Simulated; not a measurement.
**C₂H₄FNS: a spread of methods and bases**

Aim: run C₂H₄FNS under a spread of inputs, and see what each costs and gives.

Program: an electronic-structure code, Gaussian basis. Level of theory: the settings change from run to run. These are calculated values, not measurements.

### Step 1. The relaxed structure

The geometry comes from an earlier relaxation with PBE0-D4 in a triple-zeta def2 set; it is a stationary point, not always the lowest conformer.

SMILES `N/C=C(/F)S`, 9 atoms, charge 0, spin multiplicity 1.

Atoms are counted from 1 here; the program's logs count them from 0.

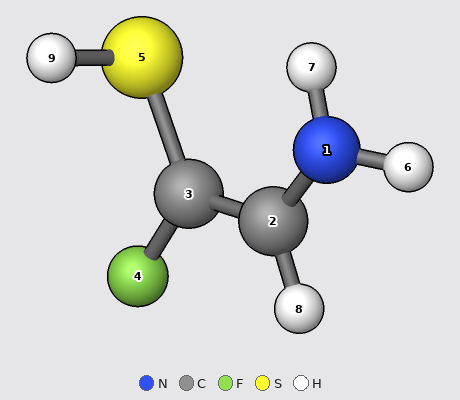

The structure; nitrogen blue, carbon grey, fluorine green, sulfur yellow, hydrogen white; atoms are numbered from 1 in the order of the file.

### Step 2. PBEsol/def2-TZVPP

Options: atoms shaken by 0.03 Å, D3(BJ) with three-body dispersion.

Input file in.yaml:

```yaml
crystal:
  periodic: [false, false, false]
  atoms:
    - {symbol: N, position_ang: [0.847623, 0.011053, 1.177292]}
    - {symbol: C, position_ang: [0.755142, -0.153691, -0.209504]}
    - {symbol: C, position_ang: [-0.336469, -0.040850, -0.894502]}
    - {symbol: F, position_ang: [-0.293833, -0.337666, -2.227748]}
    - {symbol: S, position_ang: [-1.885774, 0.570483, -0.270546]}
    - {symbol: H, position_ang: [1.756339, 0.416621, 1.511537]}
    - {symbol: H, position_ang: [0.109011, 0.524523, 1.609842]}
    - {symbol: H, position_ang: [1.683299, -0.457010, -0.650955]}
    - {symbol: H, position_ang: [-2.545800, -0.558444, -0.081108]}
basis:
  gaussian: {orbitals: def2-TZVPP}
hamiltonian: {xc: {name: PBEsol}, dispersion: d3bjatm}
```

The run is started by

```console
$ dft run in.yaml --threads 2 --pin off --events-out ev --progress --plain --max-ram 4352MiB
```

The program printed:

```text
Functional definition: PBEsol
  name "PBEsol"
  cite "Perdew et al., Phys. Rev. Lett. 100, 136406 (2008) doi:10.1103/PhysRevLett.100.136406"
  cite "Perdew, Burke & Ernzerhof, Phys. Rev. Lett. 77, 3865 (1996) doi:10.1103/PhysRevLett.77.3865"
  parent pbesol
  exchange = pbesol_x
  correlation = pbesol_c
1191 factors; their error is unknown
mean field evaluation 1: about -17120.9811 eV, gradient 7.2e1 eV
mean field evaluation 2: about -17053.7861 eV, gradient 1.5e2 eV
mean field evaluation 4: about -17131.6139 eV, gradient 1.5e1 eV
mean field evaluation 8: about -17132.1090 eV, gradient 2.4e-1 eV
mean field evaluation 16: about -17132.0901 eV, gradient 4.0e-3 eV
mean field -17132.09010142 eV, -629.5926986796 hartree, gradient 3.8e-5 eV, S^2 0.000000; 0 other end points of the search recorded, 0 dependent functions left out
reference -17132.09013439 eV, -629.5926998911 hartree; 24, 24 occupied and 198, 198 virtual orbitals, 1191 factors
Total energy: -17132.16177843 eV, -629.5953327609 hartree
```

Run time: 3.1 s. Hardware: 2 threads of Arm Neoverse V1, shared host; peak memory 0.25 GiB.

### Step 3. RPA/def2-mTZVPP

Set apart from the defaults: multiplicity 3, restricted open-shell orbitals, atoms shaken by 0.15 Å, a point charge of 0.50 e beside it.

Input file in.yaml:

```yaml
crystal:
  periodic: [false, false, false]
  atoms:
    - {symbol: N, position_ang: [0.713968, -0.011285, 0.989967]}
    - {symbol: C, position_ang: [0.887851, -0.104888, -0.255827]}
    - {symbol: C, position_ang: [-0.322418, -0.049915, -0.839588]}
    - {symbol: F, position_ang: [-0.227828, -0.505481, -2.264066]}
    - {symbol: S, position_ang: [-1.748957, 0.640602, -0.011543]}
    - {symbol: H, position_ang: [1.457757, 0.542124, 1.573180]}
    - {symbol: H, position_ang: [0.047034, 0.124242, 1.626189]}
    - {symbol: H, position_ang: [1.930545, -0.512863, -0.898231]}
    - {symbol: H, position_ang: [-2.474956, -0.453994, -0.175895]}
basis:
  gaussian: {orbitals: def2-mTZVPP, point_charges: [{charge: 0.50, position_ang: [4.822, 0.162, -0.497]}]}
magnetization: {spin_polarized: false, initial_magnetization: 2}
hamiltonian: {xc: {name: HSE06}}
correlation: {method: rpa}
```

Same command.

The program printed, shortened:

```text
Functional definition: HSE06
  name "HSE06"
  cite "Heyd, Scuseria & Ernzerhof, J. Chem. Phys. 118, 8207 (2003) doi:10.1063/1.1564060"
  cite "Krukau, Vydrov, Izmaylov & Scuseria, J. Chem. Phys. 125, 224106 (2006) doi:10.1063/1.2404663"
  cite "Heyd & Scuseria, J. Chem. Phys. 120, 7274 (2004) doi:10.1063/1.1668634"
  cite "Ernzerhof & Perdew, J. Chem. Phys. 109, 3313 (1998) doi:10.1063/1.476928"
  cite "Perdew, Burke & Ernzerhof, Phys. Rev. Lett. 77, 3865 (1996) doi:10.1103/PhysRevLett.77.3865"
  parent pbe
[...]
  # The whole range is PBE's own exchange, as in plane waves. The composition of these papers is wPBEh.
[...]
1206 factors; integrals over basis functions are off by at most 1.3e-3 eV
87 factors; integrals over basis functions are off by at most 3.2e-7 eV
[...]
mean field -17165.93469659 eV, -630.8364646114 hartree, gradient 5.7e-6 eV, S^2 2.000000; 4 other end points of the search recorded, 0 dependent functions left out
[...]
9 core orbitals not correlated: weight in the atoms' cores, before any rotation towards them, 1.000 or more for the frozen orbitals, at most 0.000 for the correlated occupied ones
reference -17123.25397969 eV, -629.2679771952 hartree; 16, 14 occupied and 108, 110 virtual orbitals, 1206 factors
Total energy: -17155.76657639 eV, -630.4627930861 hartree
```

It took 22 s on 2 threads of Arm Neoverse V1, shared host; peak memory 0.55 GiB.

### Step 4. revPBE/cc-pVTZ

Set apart from the defaults: charge -1, multiplicity 2, a grid of angular degree 23, D4 dispersion, the search for lower states set to full.

Input file in.yaml:

```yaml
crystal:
  periodic: [false, false, false]
  atoms:
    - {symbol: N, position_ang: [0.864131, 0.027184, 1.189174]}
    - {symbol: C, position_ang: [0.761412, -0.145366, -0.170574]}
    - {symbol: C, position_ang: [-0.352578, -0.019731, -0.895426]}
    - {symbol: F, position_ang: [-0.314890, -0.350796, -2.206847]}
    - {symbol: S, position_ang: [-1.857565, 0.611998, -0.300055]}
    - {symbol: H, position_ang: [1.750942, 0.374988, 1.514308]}
    - {symbol: H, position_ang: [0.072453, 0.489309, 1.613015]}
    - {symbol: H, position_ang: [1.661268, -0.477975, -0.678057]}
    - {symbol: H, position_ang: [-2.496771, -0.556012, -0.082537]}
basis:
  gaussian: {orbitals: cc-pVTZ, final_grid: {core_spheres: 8, valence_spheres: 7, degree: 23}}
total_charge: -1
magnetization: {spin_polarized: true, initial_magnetization: 1}
hamiltonian: {xc: {name: revPBE}, dispersion: d4}
scf: {lower_state_search: full}
output: {forces: true}
```

Same command.

The program printed, shortened:

```text
Functional definition: revPBE
  name "revPBE"
  cite "Zhang & Yang, Phys. Rev. Lett. 80, 890 (1998) doi:10.1103/PhysRevLett.80.890"
  cite "Perdew, Burke & Ernzerhof, Phys. Rev. Lett. 77, 3865 (1996) doi:10.1103/PhysRevLett.77.3865"
[...]
1157 factors; their error is unknown
[...]
mean field -17177.71903212 eV, -631.2695309542 hartree, gradient 1.9e-5 eV, S^2 0.752785; 10 other end points of the search recorded, 0 dependent functions left out
[...]
reference -17177.71908731 eV, -631.2695329824 hartree; 25, 24 occupied and 185, 186 virtual orbitals, 1157 factors
Total energy: -17178.42139910 eV, -631.2953424646 hartree
Atom 0 at     0.864131     0.027184     1.189174 Å, force    -0.327623    -1.028902     0.635993 eV/Å
Atom 1 at     0.761412    -0.145366    -0.170574 Å, force     1.211112    -0.787550    -0.096842 eV/Å
Atom 2 at    -0.352578    -0.019731    -0.895426 Å, force    -1.744159     1.526351     0.599696 eV/Å
Atom 3 at    -0.314890    -0.350796    -2.206847 Å, force     0.142239    -0.503579    -1.686566 eV/Å
Atom 4 at    -1.857565     0.611998    -0.300055 Å, force     1.468981     2.360707    -0.562050 eV/Å
Atom 5 at     1.750942     0.374988     1.514308 Å, force     1.117403     0.775384     0.477018 eV/Å
Atom 6 at     0.072453     0.489309     1.613015 Å, force    -0.439844     0.492783     0.126926 eV/Å
Atom 7 at     1.661268    -0.477975    -0.678057 Å, force     0.289694    -0.120166    -0.067858 eV/Å
Atom 8 at    -2.496771    -0.556012    -0.082537 Å, force    -1.717804    -2.715027     0.573682 eV/Å
Dipole moment:     0.383949     0.124635    -0.181229 e Å
```

Wall time 19 s (2 threads of Arm Neoverse V1, shared host); peak memory 0.58 GiB.

Largest force 3.264 eV/Å, ⟨S²⟩ 0.753.

### Step 5. B97M-V/aug-cc-pVTZ

in.yaml, as its differences from that of step 4:

```diff
@@ -13,7 +13,3 @@
 basis:
-  gaussian: {orbitals: cc-pVTZ, final_grid: {core_spheres: 8, valence_spheres: 7, degree: 23}}
-total_charge: -1
-magnetization: {spin_polarized: true, initial_magnetization: 1}
-hamiltonian: {xc: {name: revPBE}, dispersion: d4}
-scf: {lower_state_search: full}
-output: {forces: true}
+  gaussian: {orbitals: aug-cc-pVTZ}
+hamiltonian: {xc: {name: B97M-V}}
```

Same command.

The program printed, shortened:

```text
Functional definition: B97M-V
  name "B97M-V"
  cite "Mardirossian & Head-Gordon, J. Chem. Phys. 142, 074111 (2015) doi:10.1063/1.4907719"
  cite "Becke, J. Chem. Phys. 107, 8554 (1997) doi:10.1063/1.475007"
  cite "Vydrov & Van Voorhis, J. Chem. Phys. 133, 244103 (2010) doi:10.1063/1.3521275"
  # Of w^i u^j: cxij and so on, Table III.
[...]
  gx(w, u) = cx00 + cx01*u + cx02*u^2 + (cx10 + cx11*u)*w
  gss(w, u) = css00 + css02*u^2 + css10*w + (css32*w^3 + css42*w^4)*u^2
  gos(w, u) = cos00 + cos01*u + cos03*u^3 + cos10*w + cos32*w^3*u^2
[...]
      + integral(e_c_pw_mod_opposite_spin*gos(b97_w_opposite, b97_u_opposite)) + vv10(b, c)
1398 factors; their error is unknown
[...]
mean field -17179.64480715 eV, -631.3403018811 hartree, gradient 5.9e-5 eV, S^2 0.000000; 0 other end points of the search recorded, 0 dependent functions left out
reference -17179.64490599 eV, -631.3403055137 hartree; 24, 24 occupied and 302, 302 virtual orbitals, 1398 factors
Total energy: -17179.64490599 eV, -631.3403055137 hartree
```

It took 29 s on 2 threads of Arm Neoverse V1, shared host; peak memory 0.59 GiB.

### Step 6. SVWN5/x2c-TZVPPall

Options: charge +1, multiplicity 2, coordinates scaled by 1.05, high accuracy.

Input file in.yaml:

```yaml
crystal:
  periodic: [false, false, false]
  atoms:
    - {symbol: N, position_ang: [0.907337, 0.028544, 1.248632]}
    - {symbol: C, position_ang: [0.799483, -0.152634, -0.179103]}
    - {symbol: C, position_ang: [-0.370207, -0.020717, -0.940197]}
    - {symbol: F, position_ang: [-0.330635, -0.368335, -2.317189]}
    - {symbol: S, position_ang: [-1.950444, 0.642598, -0.315058]}
    - {symbol: H, position_ang: [1.838489, 0.393738, 1.590024]}
    - {symbol: H, position_ang: [0.076075, 0.513775, 1.693666]}
    - {symbol: H, position_ang: [1.744331, -0.501874, -0.711960]}
    - {symbol: H, position_ang: [-2.621609, -0.583812, -0.086664]}
basis:
  gaussian: {orbitals: x2c-TZVPPall}
total_charge: 1
magnetization: {spin_polarized: true, initial_magnetization: 1}
hamiltonian: {xc: {name: SVWN5}}
accuracy: high
```

The command is unchanged.

The program printed:

```text
Functional definition: SVWN5
  name "SVWN5"
  cite "Dirac, Proc. Camb. Phil. Soc. 26, 376 (1930) doi:10.1017/S0305004100016108"
  cite "Slater, Phys. Rev. 81, 385 (1951) doi:10.1103/PhysRev.81.385"
  cite "Vosko, Wilk & Nusair, Can. J. Phys. 58, 1200 (1980) doi:10.1139/p80-159"
  exchange = slater_x
  correlation = vwn5_c
3910 factors; integrals over basis functions are off by at most 3.5e-8 eV
mean field evaluation 1: about -17098.1516 eV, gradient 7.1e1 eV
mean field evaluation 2: about -16884.7708 eV, gradient 2.0e2 eV
mean field evaluation 4: about -17117.8208 eV, gradient 3.5e1 eV
mean field evaluation 8: about -17122.2357 eV, gradient 9.6e-1 eV
mean field evaluation 16: about -17122.2344 eV, gradient 2.0e-3 eV
mean field evaluation 32: about -17119.0082 eV, gradient 1.7e1 eV
mean field -17122.23438301 eV, -629.2305077083 hartree, gradient 5.5e-8 eV, S^2 0.751953; 3 other end points of the search recorded, 0 dependent functions left out
reference -17122.23438630 eV, -629.2305078293 hartree; 24, 23 occupied and 198, 199 virtual orbitals, 3910 factors
Total energy: -17122.23438630 eV, -629.2305078293 hartree
Relativity: scalar
```

Wall time 21 s (2 threads of Arm Neoverse V1, shared host); peak memory 1.2 GiB.

⟨S²⟩ 0.752.

(Part 1 of 2 ends here.)
